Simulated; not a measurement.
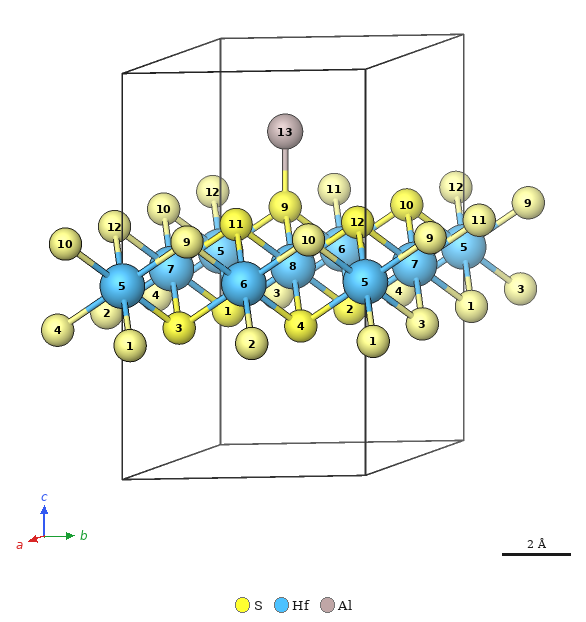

Figure 1. The input geometry (ball-and-stick view of the cell of the calculation, with the vacuum cut short, seen slightly off an axis; neighbours outside the cell are drawn fainter; atoms are numbered from 1 in the order of the input). An atom can appear more than once, as a periodic image.

**Hf$_{4}$AlS$_{8}$: geometry relaxation (part 1 of 3)**

- system: Hf$_{4}$AlS$_{8}$ (slab, 13 atoms in the cell)
- method: DFT PBE+D3(BJ), scalar-relativistic, plane waves, PAW, spin-polarised

The structure derives from a Materials Project entry. It belongs to a series of runs on one base structure; here: Al at a top S site, atoms relaxed. Figures and captions count atoms from 1; the log counts them from 0 in places.

## Input file
```yaml
crystal:
  lattice:
    - [7.2406975451, 0.0, 0.0]
    - [-3.6203487725, 6.2706280152, 0.0]
    - [0.0, 0.0, 23.1699732337]
  atoms:
    - { symbol: S, position: [0.3333333333, 0.1666666667, 0.3884337677] }
    - { symbol: S, position: [0.3333333333, 0.6666666667, 0.3884337677] }
    - { symbol: S, position: [0.8333333333, 0.1666666667, 0.3884337677] }
    - { symbol: S, position: [0.8333333333, 0.6666666667, 0.3884337677] }
    - { symbol: Hf, position: [0.0, 0.0, 0.4512299924] }
    - { symbol: Hf, position: [0.0, 0.5, 0.4512299924] }
    - { symbol: Hf, position: [0.5, 0.0, 0.4512299924] }
    - { symbol: Hf, position: [0.5, 0.5, 0.4512299924] }
    - { symbol: S, position: [0.1666666667, 0.3333333333, 0.5140261973] }
    - { symbol: S, position: [0.1666666667, 0.8333333333, 0.5140261973] }
    - { symbol: S, position: [0.6666666667, 0.3333333333, 0.5140261973] }
    - { symbol: S, position: [0.6666666667, 0.8333333333, 0.5140261973] }
    - { symbol: Al, position: [0.1666666667, 0.3333333333, 0.6115662323], spin: 1.0 }
basis:
  ecutwfc: 420.0
  fft_grid_basis: typed
kpoints:
  mp_grid: { grid: [6, 6, 1] }
hamiltonian:
  xc: pbe
  dispersion: d3bj
  pseudopotentials: { kind: paw }
scf:
  occupations: { method: gaussian, width: 0.05 }
output:
  forces: true
  eigenvalues: true
  populations: true
efield:
  axis: 3
  dipole_correction: true
  ramp_width: 0.04
magnetization:
  spin_polarized: true
relax:
  adjacent_minimum: "off"
  f_tol: 0.04
  max_steps: 40
```

Command:
```bash
dft run input.yaml --threads 4 --pin off --max-ram 8847MiB --backend cpu --events-out ev --progress --plain --runs-dir out
```

## The program's output
```
Engine: dft, aarch64-unknown-linux-gnu
Pseudopotentials: kind: paw
Pseudopotential: S, paw, valence charge 6, recommended cutoff 420 eV (normal), S.paw
Pseudopotential: Hf, paw, valence charge 26, recommended cutoff 420 eV (normal), Hf.paw
Pseudopotential: Al, paw, valence charge 3, recommended cutoff 420 eV (normal), Al.paw
Functional definition: PBE
  parameter kappa = 0.804
  parameter beta = 0.06672455060314922
  exchange = pbe_x(kappa = kappa, mu = beta*pi^2/3)
  correlation = pbe_c(beta = beta)
Crystal: 13 atoms, lattice volume = 1052.003 Å³
Basis set: ecut = 420 eV, 20549 PW (Γ), exchange–correlation on 100×100×320 points (8 copies of the dense FFT grid, shifted against one another)
Bands: 94, of which v1, the nominal top of the filled ones, is band 78 counted from 1 (77 counted from 0)
Symmetry: 6 space group operations
k-points: 7 of 36 (time reversal used)
Non-local potential: S, projectors of the file, l = 0: 2, l = 1: 2, l = 2: 2
Non-local potential: Hf, projectors of the file, l = 0: 3, l = 1: 2, l = 2: 2, l = 3: 3
Non-local potential: Al, projectors of the file, l = 0: 2, l = 1: 2, l = 2: 1
PAW form: soft (Blöchl's): semilocal exchange-correlation on the pseudo side does not see the compensation charge
PAW one-centre angular grid: S, 110 points (default); XC on 64 Gauss nodes
PAW one-centre angular grid: Hf, 590 points (default); XC on 64 Gauss nodes
PAW one-centre angular grid: Al, 110 points (default); XC on 64 Gauss nodes
Initial density: superposition of atomic densities (neutral atoms: chi_scale 0, normalization atom)
Starting moments: Σ|m| = 1 μB on 1 of 13 sites
Initial wavefunctions: pseudopotential atomic-orbital guess
Functional: x = pbe(κ = 0.804, μ = 0.2195149727645171), c = pbe(β = 0.06672455060314922)
SCF iter   1: F=—  HF=-70663.309797 eV  |F-HF|=—  |Δ(HF+E_count)|=         —  Δρ=1.33e-2 (↑1.33e-2 ↓1.30e-2)  dr2=1.33e1  dr2_m=3.16e-2  M=0.153 μB ∫|m|=0.198 μB  β_m=0.35  ethr=3.10e-3  p=0.000 e·Å  D=8.26e-9 V/Å  ΔV_dip=-0.00 eV  dr2_dipole=5.47e-1  V_vac-E_F(+/−)=5.49/5.49 eV  ⟨swp⟩=7.8  Hψ=5528  notcnv=0  defer=10
Mixer restart at iter 1: flushing history
efield: sawtooth ramp at fractional position 0.9800 (placed from the atoms, in the widest stretch of the axis that holds none; the zero of the levels goes with the place), width 0.0400; the density the first Hamiltonian is built on has a dipole p = 0.000 e·Å; the dipole correction subtracts the counter field D = 8.26e-9 V/Å, which shifts the + side's vacuum level by -0.00 eV against the − side's; the planar-averaged density in the ramp window peaks in size at 2.7e-8 e/Å³
preconditioner: auto → LDOS  [metal: Δε(μ)=0.026 eV  Ē_g=11.344 eV  σ=0.050 eV  W_gap=0.29  n_scr=134 (ndim 8)  ℏωp=12.7 eV  f_vac=0.679  D(μ)=8.01/eV (n_scr^D=38)]
spin=Collinear: LDOS preconditioning applied to the charge; magnetization (m = ρ↑ − ρ↓) channel mixes plain (no charge-response kernel on spin).
SCF iter   2: F=—  HF=-70660.853327 eV  |F-HF|=—  |Δ(HF+E_count)|=    2.46e0  Δρ=8.87e-3 (↑8.87e-3 ↓8.67e-3)  dr2=5.78e0  dr2_m=1.51e-2  M=0.092 μB ∫|m|=0.128 μB  β_m=0.50  ethr=3.10e-3  p=0.045 e·Å  D=7.70e-3 V/Å  ΔV_dip=-0.18 eV  dr2_dipole=3.43e-1  V_vac-E_F(+/−)=4.97/5.14 eV  ⟨swp⟩=2.2  Hψ=1976  notcnv=0  defer=136
density mixer auto → msr1: a metal under ldos (density of states about μ 0.37 of a free-electron gas's, 134 screened modes)
SCF iter   3: F=—  HF=-70659.509418 eV  |F-HF|=—  |Δ(HF+E_count)|=    1.34e0  Δρ=3.40e-3 (↑3.40e-3 ↓3.32e-3)  dr2=6.37e-1  dr2_m=5.11e-4  M=0.029 μB ∫|m|=0.067 μB  β_m=0.69  ethr=3.10e-3  p=0.240 e·Å  D=4.14e-2 V/Å  ΔV_dip=-0.96 eV  dr2_dipole=5.83e-2  V_vac-E_F(+/−)=3.94/4.90 eV  ⟨swp⟩=3.0  Hψ=2291  notcnv=0  defer=134
SCF iter   4: F=—  HF=-70659.466152 eV  |F-HF|=—  |Δ(HF+E_count)|=   4.33e-2  Δρ=6.23e-4 (↑6.23e-4 ↓6.05e-4)  dr2=1.40e-2  dr2_m=8.65e-5  M=0.005 μB ∫|m|=0.019 μB  β_m=0.76  ethr=4.11e-4  p=0.402 e·Å  D=6.91e-2 V/Å  ΔV_dip=-1.60 eV  dr2_dipole=3.67e-5  V_vac-E_F(+/−)=3.47/5.07 eV  ⟨swp⟩=3.2  Hψ=2189  notcnv=0  defer=138
SCF iter   5: F=—  HF=-70659.471596 eV  |F-HF|=—  |Δ(HF+E_count)|=         —  Δρ=1.83e-4 (↑1.79e-4 ↓1.83e-4)  dr2=1.88e-3  dr2_m=9.35e-6  M=0.003 μB ∫|m|=0.008 μB  β_m=0.76  ethr=9.02e-6  p=0.407 e·Å  D=7.00e-2 V/Å  ΔV_dip=-1.62 eV  dr2_dipole=1.14e-5  V_vac-E_F(+/−)=3.46/5.08 eV  ⟨swp⟩=2.0  Hψ=2360  notcnv=0  defer=138
SCF iter   6: F=—  HF=-70659.471905 eV  |F-HF|=—  |Δ(HF+E_count)|=   3.09e-4  Δρ=6.39e-5 (↑6.39e-5 ↓6.35e-5)  dr2=2.09e-4  dr2_m=5.77e-7  M=0.002 μB ∫|m|=0.004 μB  β_m=0.71  ethr=1.21e-6  p=0.407 e·Å  D=6.99e-2 V/Å  ΔV_dip=-1.62 eV  dr2_dipole=3.37e-6  V_vac-E_F(+/−)=3.47/5.09 eV  ⟨swp⟩=2.0  Hψ=2224  notcnv=0  defer=138
SCF iter   7: F=—  HF=-70659.471894 eV  |F-HF|=—  |Δ(HF+E_count)|=   1.09e-5  Δρ=3.57e-5 (↑3.57e-5 ↓3.22e-5)  dr2=8.39e-5  dr2_m=2.54e-7  M=0.001 μB ∫|m|=0.003 μB  β_m=0.67  ethr=1.35e-7  p=0.406 e·Å  D=6.98e-2 V/Å  ΔV_dip=-1.62 eV  dr2_dipole=1.31e-6  V_vac-E_F(+/−)=3.47/5.09 eV  ⟨swp⟩=2.0  Hψ=2406  notcnv=0  defer=138
SCF iter   8: F=—  HF=-70659.471894 eV  |F-HF|=—  |Δ(HF+E_count)|=   3.96e-7  Δρ=1.81e-5 (↑1.81e-5 ↓1.65e-5)  dr2=1.87e-5  dr2_m=8.02e-8  M=0.001 μB ∫|m|=0.002 μB  β_m=0.61  ethr=2.58e-8  p=0.406 e·Å  D=6.98e-2 V/Å  ΔV_dip=-1.62 eV  dr2_dipole=4.36e-7  V_vac-E_F(+/−)=3.48/5.09 eV  ⟨swp⟩=17.8  Hψ=8371  notcnv=0
SCF iter   9: F=-70659.471899 eV  HF=-70659.471899 eV  |F-HF|=2.33e-9  |Δ(HF+E_count)|=   4.68e-6  Δρ=4.57e-6 (↑4.57e-6 ↓3.59e-6)  dr2=1.16e-6  dr2_m=1.72e-8  M=0.001 μB ∫|m|=0.001 μB  ethr=1.21e-8  p=0.405 e·Å  D=6.97e-2 V/Å  ΔV_dip=-1.62 eV  dr2_dipole=8.42e-8  V_vac-E_F(+/−)=3.48/5.09 eV  ⟨swp⟩=8.8  Hψ=4370  notcnv=0
WARN: the starting moments were not kept: the SCF closed with an absolute magnetisation of 8.7e-4 μB, where they sum to 1 μB in size (1 site). That is at most 0.1 of that sum. Measured as dr2_m measures the in/out step, that magnetisation stands 1.4e-8 eV from none, at or under the dr2_threshold of 4.0e-5 eV: it is no larger than a step whose dr2_m would equal this threshold. The system may hold no moment; this SCF shows only that its start led to no more than that. To try another start: raise the starting moments (crystal.atoms[].spin, magnetization.per_species, magnetization.initial_magnetization, or on a non-collinear deck that types none of these the spinor_matrix: blocks that start its atoms; where the total moment is fixed, keep their sum and leave initial_magnetization as it is; typed ones take the place of any that the run laid by itself, positive ones on a crystal's lanthanoids without a Hubbard term where scf.initial_density.shell_occupations: [] is typed) or, if the notice of its spin-set hold's release reads "site moments contracting" or "site moments show no strong build", lengthen the hold (scf.mixing.spin_hold: { on: { confirm: 4 } }). Each may lead to a state that holds a moment. A second SCF, from the converged charge density, with the starting moments and any scf.initial_density.shell_occupations laid on it anew, would have followed, and was not run: the deck does not ask for one (magnetization.retry_lost_moments is false, the default). To let it run, set magnetization.retry_lost_moments: true and run the deck again, where that key's refused combinations let it; where memory then withholds it, that run's warning says so.
SCF 1 converged in 9 iterations: F = -70659.471899 eV  dr2 = 1.16e-6
  greatest PAW one-centre occupation: 0.999 electrons in one spin orbital (limit 2), on the Hf atom at site 6 (counted from 0), in its partial waves of l = 0
relax step   1: F+E_penalty+E_count = -70659.47189891 eV  Δ(F+E_penalty+E_count) = +0.000e0 eV  max|allowed force component| = 9.021e-1 eV/Å  Δτ_max = 0.0000 Å  (9 SCF iters, dr2 threshold 4.00e-5 eV, accepted)
Initial density: handed on by an earlier stage of this run
Starting moments: Σ|m| = 1 μB on 1 of 13 sites; this step starts from the density that it was given
Initial wavefunctions: those handed on with the density
iter 1 solved again at ethr=2.25e-4 eV; its pass at ethr=3.10e-3 eV (dr2=3.49e-1 eV) is discarded
SCF iter   1: F=—  HF=-70659.469680 eV  |F-HF|=—  |Δ(HF+E_count)|=         —  Δρ=2.44e-3 (↑2.43e-3 ↓2.44e-3)  dr2=3.43e-1  dr2_m=4.57e-5  M=0.002 μB ∫|m|=0.010 μB  β_m=0.58  ethr=2.25e-4  p=0.405 e·Å  D=6.97e-2 V/Å  ΔV_dip=-1.62 eV  dr2_dipole=3.87e-2  V_vac-E_F(+/−)=3.47/5.08 eV  ⟨swp⟩=1.3  Hψ=4902  notcnv=0  defer=138
efield: sawtooth ramp at fractional position 0.9800 (handed on by an earlier solve), width 0.0400; the density the first Hamiltonian is built on has a dipole p = 0.405 e·Å; the dipole correction subtracts the counter field D = 6.97e-2 V/Å, which shifts the + side's vacuum level by -1.62 eV against the − side's; the planar-averaged density in the ramp window peaks in size at 5.4e-8 e/Å³
preconditioner: auto → Resta (q_TF=auto, 1.983 Å⁻¹)  ε∞=2.3  [insulator: Δε(μ)=0.076 eV  Ē_g=11.224 eV  σ=0.050 eV  W_gap=0.62  n_scr=134 (ndim 8)  ℏωp=12.7 eV  f_vac=0.689  D(μ)=7.18/eV (n_scr^D=26)  ε∞_Penn≈2.3  vacuum switching on, ρ_ref=9.1e-3 e/Å³]
spin=Collinear: Resta preconditioning applied to the charge; magnetization (m = ρ↑ − ρ↓) channel mixes plain (no charge-response kernel on spin).
SCF iter   2: F=—  HF=-70659.417501 eV  |F-HF|=—  |Δ(HF+E_count)|=   5.22e-2  Δρ=1.69e-3 (↑1.69e-3 ↓1.69e-3)  dr2=8.58e-2  dr2_m=1.25e-5  M=0.001 μB ∫|m|=0.006 μB  β_m=1.00  ethr=2.21e-4  p=0.310 e·Å  D=5.32e-2 V/Å  ΔV_dip=-1.23 eV  dr2_dipole=1.03e-3  V_vac-E_F(+/−)=3.75/4.98 eV  ⟨swp⟩=2.8  Hψ=1742  notcnv=0  defer=138  κ⁻¹=1.0e0(r=1)
density mixer auto → broyden: gapped, with many states about μ (density of states about μ 0.45 of a free-electron gas's, 134 screened modes)
SCF iter   3: F=—  HF=-70659.408284 eV  |F-HF|=—  |Δ(HF+E_count)|=   9.22e-3  Δρ=1.19e-3 (↑1.19e-3 ↓1.19e-3)  dr2=3.55e-2  dr2_m=8.21e-7  M=0.001 μB ∫|m|=0.003 μB  β_m=0.35  ethr=5.53e-5  p=0.323 e·Å  D=5.55e-2 V/Å  ΔV_dip=-1.29 eV  dr2_dipole=5.15e-4  V_vac-E_F(+/−)=3.73/5.02 eV  ⟨swp⟩=2.3  Hψ=1828  notcnv=0  defer=132  κ⁻¹=7.1e-2(r=2)
SCF iter   4: F=—  HF=-70659.405063 eV  |F-HF|=—  |Δ(HF+E_count)|=   3.22e-3  Δρ=4.74e-4 (↑4.73e-4 ↓4.74e-4)  dr2=4.84e-3  dr2_m=3.85e-6  M=0.000 μB ∫|m|=0.002 μB  β_m=0.38  ethr=2.29e-5  p=0.306 e·Å  D=5.26e-2 V/Å  ΔV_dip=-1.22 eV  dr2_dipole=3.48e-5  V_vac-E_F(+/−)=3.78/5.00 eV  ⟨swp⟩=2.0  Hψ=2438  notcnv=0  defer=132  κ⁻¹=6.7e-3(r=3)
SCF iter   5: F=—  HF=-70659.405470 eV  |F-HF|=—  |Δ(HF+E_count)|=   4.07e-4  Δρ=1.19e-4 (↑1.18e-4 ↓1.19e-4)  dr2=3.51e-4  dr2_m=2.04e-6  M=0.000 μB ∫|m|=0.002 μB  β_m=0.35  ethr=3.12e-6  p=0.308 e·Å  D=5.29e-2 V/Å  ΔV_dip=-1.23 eV  dr2_dipole=1.81e-8  V_vac-E_F(+/−)=3.77/5.00 eV  ⟨swp⟩=2.1  Hψ=1861  notcnv=0  defer=132  κ⁻¹=6.9e-4(r=4)
iter 6 did not close the SCF: its close was put off for a magnetic moment that had not settled (scf_convergence_deferred on its scf_iter line)
SCF iter   6: F=-70659.405577 eV  HF=-70659.405567 eV  |F-HF|=1.07e-5  |Δ(HF+E_count)|=   9.70e-5  Δρ=4.38e-5 (↑4.35e-5 ↓4.38e-5)  dr2=4.02e-5  dr2_m=4.52e-7  M=0.000 μB ∫|m|=0.001 μB  β_m=0.61  ethr=3.28e-8  p=0.308 e·Å  D=5.30e-2 V/Å  ΔV_dip=-1.23 eV  dr2_dipole=6.65e-7  V_vac-E_F(+/−)=3.77/5.00 eV  ⟨swp⟩=16.6  Hψ=7922  notcnv=0  κ⁻¹=6.3e-5(r=5)
SCF iter   7: F=-70659.405585 eV  HF=-70659.405581 eV  |F-HF|=4.13e-6  |Δ(HF+E_count)|=   1.40e-5  Δρ=1.88e-5 (↑1.87e-5 ↓1.88e-5)  dr2=7.79e-6  dr2_m=4.77e-8  M=0.000 μB ∫|m|=0.000 μB  ethr=2.59e-8  p=0.309 e·Å  D=5.32e-2 V/Å  ΔV_dip=-1.23 eV  dr2_dipole=8.35e-9  V_vac-E_F(+/−)=3.76/5.00 eV  ⟨swp⟩=5.0  Hψ=4470  notcnv=0
the starting moments were not kept: the SCF closed with an absolute magnetisation of 4.9e-4 μB, where they sum to 1 μB in size (1 site). That is at most 0.1 of that sum. Measured as dr2_m measures the in/out step, that magnetisation stands 1.3e-8 eV from none, at or under the dr2_threshold of 5.1e-5 eV: it is no larger than a step whose dr2_m would equal this threshold.
SCF 2 converged in 7 iterations: F = -70659.405585 eV  dr2 = 7.79e-6
relax step   2: F+E_penalty+E_count = -70659.40558476 eV  Δ(F+E_penalty+E_count) = +6.631e-2 eV  max|allowed force component| = 1.064e0 eV/Å  Δτ_max = 0.1928 Å  (7 SCF iters, dr2 threshold 5.09e-5 eV, rejected (line search))
```

The PBE+D3(BJ) relaxation behind this (13 atoms in its input) needed 2.7 min of wall time on 4 threads of Arm Neoverse V2, with a peak memory of 2.8 GiB. The host was shared, so the time is rough. The program was a development build.
